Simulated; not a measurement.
# ε₂ of CdSe by PBE, LDA and PBEsol

CdSe in the cubic space group F4̄3m, with a = 6.050 Å. The same cell was run with PBE, LDA and PBEsol on 10 × 10 × 10 k-points with the bands interpolated in between, for independent particles. The plot shows ε₂.

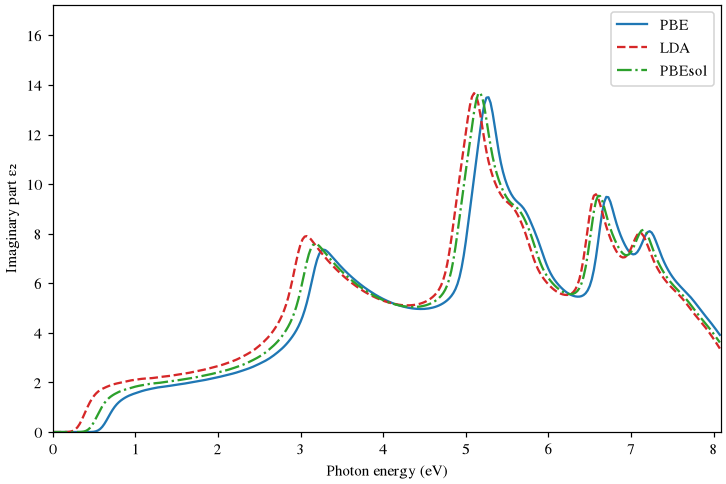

```
functional  smallest vertical gap (eV)    ε∞  one peak of ε₂ (eV)
       PBE                        0.64  8.09                  5.3
       LDA                        0.36  9.38                  5.1
    PBEsol                        0.51  8.63                  5.2
```

PBE opens the widest vertical gap, 0.64 eV, 0.28 eV more than LDA, and has the lowest ε∞. Moved up by 0.20 eV, the curve of LDA stays within 9 % of the tallest peak from that of PBE. Excitons are missing, so measured absorption is stronger near its onset. Local fields are left out. All of these functionals as a rule give too small a gap.

Unless a measurement is named, the values are calculated.

Wall times of the underlying runs (SCF, optical response and bands, CdSe, 2 atoms, k-mesh 6×6×6, cutoff 420 eV, dense mesh 10×10×10), all on 4 threads of Arm Neoverse V1, shared host:

| level | wall time |
| --- | --- |
| PBEsol | 13 s |
| LDA | 12 s |
| PBE | 12 s |
